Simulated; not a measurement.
System: CaF2 (Fluorite).

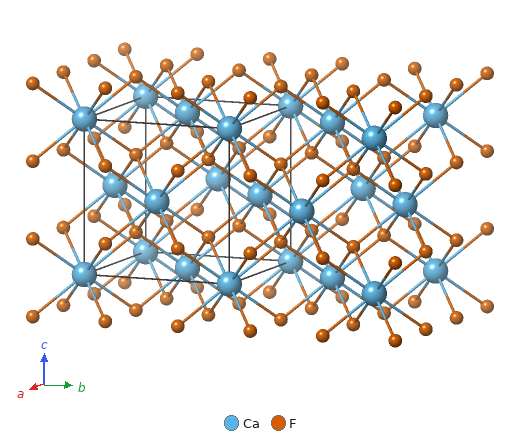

The structure (calcium blue, fluorine orange). 1×2×1 conventional cells are drawn. Some periodic images of atoms are drawn too.

```cif
data_structure
_symmetry_space_group_name_H-M 'P 1'
_symmetry_Int_Tables_number 1
_cell_length_a 3.8622
_cell_length_b 3.8622
_cell_length_c 3.8622
_cell_angle_alpha 60.000
_cell_angle_beta 60.000
_cell_angle_gamma 60.000
_cell_volume 40.74
loop_
_atom_site_label
_atom_site_type_symbol
_atom_site_fract_x
_atom_site_fract_y
_atom_site_fract_z
_atom_site_occupancy
Ca1 Ca 0.00000 0.00000 0.00000 1
F2 F 0.25000 0.25000 0.25000 1
F3 F 0.75000 0.75000 0.75000 1
```

The cell and positions come from the Crystallography Open Database and are kept as given unless a step says otherwise. PAW set soft_2, made with PBE.

Gaps computed with an electronic-structure code without a self-energy: LDA 6.93 eV, PBE 7.30 eV, PBE0 10.13 eV and DDH-PBE0 12.34 eV.

Q: Estimate the G0W0@PBE gap with 6×6×6 mesh, 261 empty bands, screening to 200 eV, default PAW files.

About 10.52 eV: on its mesh the run moves the gap from 7.30 eV by +3.22 eV. Among the scalar-relativistic levels given, PBE0 is nearest (−0.39 eV). Bands and cutoff are finite, so the gap is not at the basis limit. The miss can reach some tenths of an eV and take either sign; the mesh is an error of its own.

Measured cost of this study's runs, whether or not they are used above (CaF2, 3 atoms, cutoff 420 eV), all on 1 × NVIDIA H100 80GB HBM3 (shared by up to 6 runs) with 3 threads of AMD EPYC 7R13 (Zen 3), shared host:

| run | level | k-mesh | empty bands | screening cutoff | frequencies | wall time |
| --- | --- | --- | --- | --- | --- | --- |
| SCF and bands | PBE | 8×8×8 | – | – | – | 4.5 s |
| G0W0 | PBE | 6×6×6 | 261 | 200 eV | contour deformation | 12 s |
| SCF and bands | PBE0 | 6×6×6 | – | – | – | 14 s |
| SCF and bands | LDA | 8×8×8 | – | – | – | 5.6 s |
| SCF and bands | dielectric-dependent PBE0 | 6×6×6 | – | – | – | 15 s |

[Paths, hosts, dates, memory and timing lines, banners, echoed tables and standing remarks are left out of the program output.]

[Logs are printed without paths, hosts, clocks, repeated set-up lines and the standing remarks that a program may print on its own settings, such as how far it seeks lower states.]

[Runs of the session that timed out or met a known fault of the program may be left out.]

[Cells called generated may have been cut or substituted from an entry of the Crystallography Open Database or the Materials Project.]

[Hosts, paths, dates, database ids (printed as entryN), source tags and the programs' standing remarks are cut or masked in the printed files.]
